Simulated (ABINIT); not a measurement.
# BN (Qingsongite): G0W0 in ABINIT against the wavefunction cutoff in GW, part 2 of 2

Aim: move the wavefunction cutoff in GW of a G0W0 run on BN (Qingsongite) over a wide range.

ABINIT 10.8.3; PBE and many-body steps on it, plane waves. Known limits of the many-body steps: not at the basis limit.

So far. Step 2 (Screening, 8×8×8 mesh, 58 bands, screening to 261.2 eV): Local fields lower ε∞ by 8 %. Step 5 (18 Ha): The gap on the mesh goes from 4.53 eV to 5.92 eV, a correction of +1.38 eV.

## (6) Screening, 8×8×8 mesh, 58 bands, screening to 261.2 eV

This step: RPA screening on PBE, plane waves, norm-conserving pseudopotentials.

Contents of run.abi:

```
acell 3*1.0 Angstrom
rprim 
  -0.000000000000 1.807500000000 1.807500000000
  1.807500000000 0.000000000000 1.807500000000
  1.807500000000 1.807500000000 -0.000000000000
ntypat 2
znucl 5 7
natom 2
typat 1 2
xred 
  0.000000000000 0.000000000000 0.000000000000
  0.250000000000 0.250000000000 0.250000000000
pp_dirpath "pseudos"
pseudos "B.upf, N.upf"
ecut 36
ngkpt 8 8 8
nshiftk 1
shiftk 0 0 0
kptopt 1
chksymbreak 0
istwfk *1
occopt 1
irdwfk 1
optdriver 3
nband 58
ecuteps 9.6
inclvkb 2
awtr 1
symchi 1
ecutwfn 27
indata_prefix "in"
outdata_prefix "out"
tmpdata_prefix "tmp"
```

Command:

```sh
OMP_NUM_THREADS=1 mpirun -n 8 abinit run.abi > log
```

What it wrote:

```text
.Version 10.8.3 of ABINIT. v10.8.2 released Aug 2026.

 Symmetries : space group F-4 3 m (#216); Bravais cF (face-center cubic)
[... echo of the input left out ...]
== DATASET  1 ==================================================================
-   mpi_nproc: 8, omp_nthreads: 1 (-1 if OMP is not activated)

--- !DatasetInfo
iteration_state: {dtset: 1, }
dimensions: {natom: 2, nkpt: 29, mband: 58, nsppol: 1, nspinor: 1, nspden: 1, mpw: 544, }
cutoff_energies: {ecut:  27.0, pawecutdg:  -1.0, }
[...]
--------------------------------------------------------------------------------
[... chi0 elements left out ...]
 For q-point:  0.000010 0.000020 0.000030
  dielectric constant =   4.3117
  dielectric constant without local fields =   4.6639

  Average fulfillment of the sum rule on Im[epsilon] for q-point    1 :     84.05  [%]
[... wings left out ...]
  q-point number  2        q = ( 0.125000, 0.000000, 0.000000) [r.l.u.]
--------------------------------------------------------------------------------
[... chi0 elements left out ...]
  Average fulfillment of the sum rule on Im[epsilon] for q-point    2 :     96.52  [%]

 [... 27 further q-points ...]
```

The job ended after 31 s (8 MPI ranks of AMD EPYC 7R43, shared host; peak memory 0.9 GiB).

Numbers from this step:

| Quantity | Value |
| --- | --- |
| ε∞ with local fields, on this mesh, along the program's q direction | 4.312 |
| the same without local fields | 4.664 |
| plasma frequency | 30.56 eV |
| plane waves in the screening matrix | 113 |

## (7) 27 Ha

This step: G0W0 on PBE, plane waves, norm-conserving pseudopotentials.

run.abi, as its differences from that of step 6:

```diff
@@ -23,8 +23,17 @@
 irdwfk 1
-optdriver 3
+optdriver 4
 nband 58
+gwcalctyp 0
+ecutsigx 27
+symsigma 1
+nkptgw 2
+kptgw 
+  0.0000000000 0.0000000000 0.0000000000
+  0.5000000000 0.5000000000 0.0000000000
+bdgw 
+  2 7
+  3 6
 ecuteps 9.6
-inclvkb 2
-awtr 1
-symchi 1
+irdscr 1
+ppmodel 1
 ecutwfn 27
```

What it wrote:

```text
.Version 10.8.3 of ABINIT. v10.8.2 released Aug 2026.

 Symmetries : space group F-4 3 m (#216); Bravais cF (face-center cubic)
[... echo of the input left out ...]
== DATASET  1 ==================================================================
-   mpi_nproc: 8, omp_nthreads: 1 (-1 if OMP is not activated)

--- !DatasetInfo
iteration_state: {dtset: 1, }
dimensions: {natom: 2, nkpt: 29, mband: 58, nsppol: 1, nspinor: 1, nspden: 1, mpw: 544, }
cutoff_energies: {ecut:  27.0, pawecutdg:  -1.0, }
[...]
Band     E0 <VxcDFT>   SigX SigC(E0)      Z dSigC/dE  Sig(E)    E-E0       E
[...]
5  12.755 -12.568  -7.393  -4.424   0.854  -0.171 -11.927   0.641  13.397
        6  17.562 -12.697  -6.778  -5.013   0.851  -0.175 -11.926   0.771  18.333

== END DATASET(S) ==============================================================
================================================================================

 -outvars: echo values of variables after computation  --------
           etotal      0.0000000000E+00
            nband          58
             nkpt          29
          spgroup         216
 [... the other variables as echoed above ...]

 Calculation completed.
```

Wall time 5.8 s (8 MPI ranks); peak memory 0.95 GiB; 43 s of CPU time.

Numbers from this step:

```
G0W0 gap on the points computed              : 5.977 eV
starting gap on the mesh                     : 4.535 eV
k of the valence top                         : 0, 0, 0
k of the conduction bottom                   : 0.5, 0.5, 0
least direct G0W0 gap on the computed points : 10.91 eV
```

Against the run before, the gap moves by +0.060 eV.

## (8) Screening, 8×8×8 mesh, 58 bands, screening to 261.2 eV

This step: RPA screening on PBE, plane waves, norm-conserving pseudopotentials.

run.abi, as its differences from that of step 7:

```diff
@@ -23,18 +23,8 @@
 irdwfk 1
-optdriver 4
+optdriver 3
 nband 58
-gwcalctyp 0
-ecutsigx 27
-symsigma 1
-nkptgw 2
-kptgw 
-  0.0000000000 0.0000000000 0.0000000000
-  0.5000000000 0.5000000000 0.0000000000
-bdgw 
-  2 7
-  3 6
 ecuteps 9.6
-irdscr 1
-ppmodel 1
-ecutwfn 27
+inclvkb 2
+awtr 1
+symchi 1
 indata_prefix "in"
```

What it wrote:

```text
.Version 10.8.3 of ABINIT. v10.8.2 released Aug 2026.

 Symmetries : space group F-4 3 m (#216); Bravais cF (face-center cubic)
[... echo of the input left out ...]
== DATASET  1 ==================================================================
-   mpi_nproc: 8, omp_nthreads: 1 (-1 if OMP is not activated)

--- !DatasetInfo
iteration_state: {dtset: 1, }
dimensions: {natom: 2, nkpt: 29, mband: 58, nsppol: 1, nspinor: 1, nspden: 1, mpw: 869, }
cutoff_energies: {ecut:  36.0, pawecutdg:  -1.0, }
[...]
--------------------------------------------------------------------------------
[... chi0 elements left out ...]
 For q-point:  0.000010 0.000020 0.000030
  dielectric constant =   4.3085
  dielectric constant without local fields =   4.6604

  Average fulfillment of the sum rule on Im[epsilon] for q-point    1 :     84.08  [%]
[... wings left out ...]
  q-point number  2        q = ( 0.125000, 0.000000, 0.000000) [r.l.u.]
--------------------------------------------------------------------------------
[... chi0 elements left out ...]
  Average fulfillment of the sum rule on Im[epsilon] for q-point    2 :     96.53  [%]

 [... 27 further q-points ...]
```

Wall time 26 s (8 MPI ranks); peak memory 1 GiB; 3.4 min of CPU time.

Numbers from this step:

* ε∞ with local fields, on this mesh, along the program's q direction: 4.309
* the same without local fields: 4.660
* plasma frequency: 30.56 eV
* plane waves in the screening matrix: 113

## (9) 36 Ha

This step: G0W0 on PBE, plane waves, norm-conserving pseudopotentials.

run.abi, as its differences from that of step 8:

```diff
@@ -23,8 +23,17 @@
 irdwfk 1
-optdriver 3
+optdriver 4
 nband 58
+gwcalctyp 0
+ecutsigx 36
+symsigma 1
+nkptgw 2
+kptgw 
+  0.0000000000 0.0000000000 0.0000000000
+  0.5000000000 0.5000000000 0.0000000000
+bdgw 
+  2 7
+  3 6
 ecuteps 9.6
-inclvkb 2
-awtr 1
-symchi 1
+irdscr 1
+ppmodel 1
 indata_prefix "in"
```

What it wrote:

```text
.Version 10.8.3 of ABINIT. v10.8.2 released Aug 2026.

 Symmetries : space group F-4 3 m (#216); Bravais cF (face-center cubic)
[... echo of the input left out ...]
== DATASET  1 ==================================================================
-   mpi_nproc: 8, omp_nthreads: 1 (-1 if OMP is not activated)

--- !DatasetInfo
iteration_state: {dtset: 1, }
dimensions: {natom: 2, nkpt: 29, mband: 58, nsppol: 1, nspinor: 1, nspden: 1, mpw: 869, }
cutoff_energies: {ecut:  36.0, pawecutdg:  -1.0, }
[...]
Band     E0 <VxcDFT>   SigX SigC(E0)      Z dSigC/dE  Sig(E)    E-E0       E
[...]
5  12.755 -12.570  -7.394  -4.424   0.854  -0.171 -11.928   0.642  13.397
        6  17.562 -12.696  -6.779  -5.013   0.851  -0.175 -11.926   0.770  18.332

== END DATASET(S) ==============================================================
================================================================================

 -outvars: echo values of variables after computation  --------
           etotal      0.0000000000E+00
            nband          58
             nkpt          29
          spgroup         216
 [... the other variables as echoed above ...]

 Calculation completed.
```

The job ended after 6.3 s (8 MPI ranks; peak memory 1.1 GiB; 47 s of CPU time).

Numbers from this step:

```
G0W0 gap on the points computed              : 5.988 eV
starting gap on the mesh                     : 4.535 eV
k of the valence top                         : 0, 0, 0
k of the conduction bottom                   : 0.5, 0.5, 0
least direct G0W0 gap on the computed points : 10.92 eV
```

Against the run before, the gap moves by +0.011 eV.

## (10) The runs together

Times are wall times on 8 MPI ranks of AMD EPYC 7R43, shared host, good to a factor of about two. A run's time includes the screening step that it read.

| run | mesh | bands | screening cutoff (eV) | DFT gap (eV) | gap on the mesh (eV) | direct (eV) | ε∞ used | time |
| --- | --- | --- | --- | --- | --- | --- | --- | --- |
| 10.8 Ha | 8×8×8 | 58 | 261.2 | 4.535 | 5.748 | 10.739 | 4.42 | 22 s |
| 18 Ha | 8×8×8 | 58 | 261.2 | 4.535 | 5.917 | 10.869 | 4.33 | 22 s |
| 27 Ha | 8×8×8 | 58 | 261.2 | 4.535 | 5.977 | 10.910 | 4.31 | 37 s |
| 36 Ha | 8×8×8 | 58 | 261.2 | 4.535 | 5.988 | 10.919 | 4.31 | 32 s |

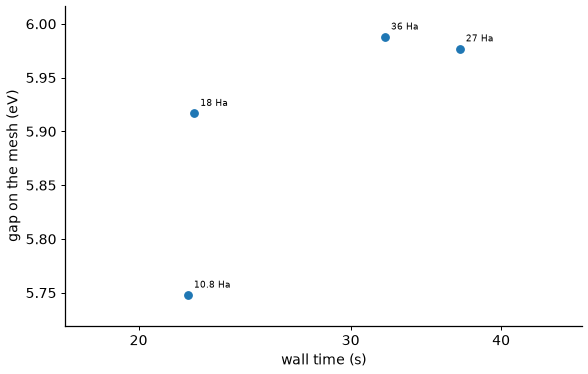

Result against wall time.

## (11) Summary of results

| Quantity | Value |
| --- | --- |
| 10.8 Ha | 5.748 eV |
| 18 Ha | 5.917 eV |
| 27 Ha | 5.977 eV |
| 36 Ha | 5.988 eV |
| known limits | not at the basis limit |

In words: The setting moved: wavefunction cutoff in GW. From 10.8 Ha to 36 Ha the gap moves by +0.24 eV. The last step still moves it by +0.011 eV. Bands and screening cutoff are coupled, so a series along one setting does not show full convergence. The exchange cutoff follows the wavefunction cutoff here. Bands and cutoff are finite, so the gap is not at the basis limit. The miss can reach some tenths of an eV and take either sign; the mesh is an error of its own. In the G0W0 runs levels were corrected at 2 k points alone, so a gap called «on the mesh» is the least over those, and an edge elsewhere would be missed.

[Paths, hosts, dates, memory and timing lines, banners, echoed tables and standing remarks are left out of the program output.]

[Logs are printed without paths, hosts, clocks, repeated set-up lines and the standing remarks that a program may print on its own settings, such as how far it seeks lower states.]

[Runs of the session that timed out or met a known fault of the program may be left out.]

[Hosts, paths, dates, database ids (printed as entryN), source tags and the programs' standing remarks are cut or masked in the printed files.]

[G0W0 gaps are taken among the corrected bands and points alone; a level outside them can change the order at an edge.]

[Where the unnamed code stands beside ABINIT at settings called matched, ABINIT's density can come from a denser mesh and the files from another edition; pairs whose starting gaps differed by over 0.03 eV were left out, so agreement reads better than it is.]
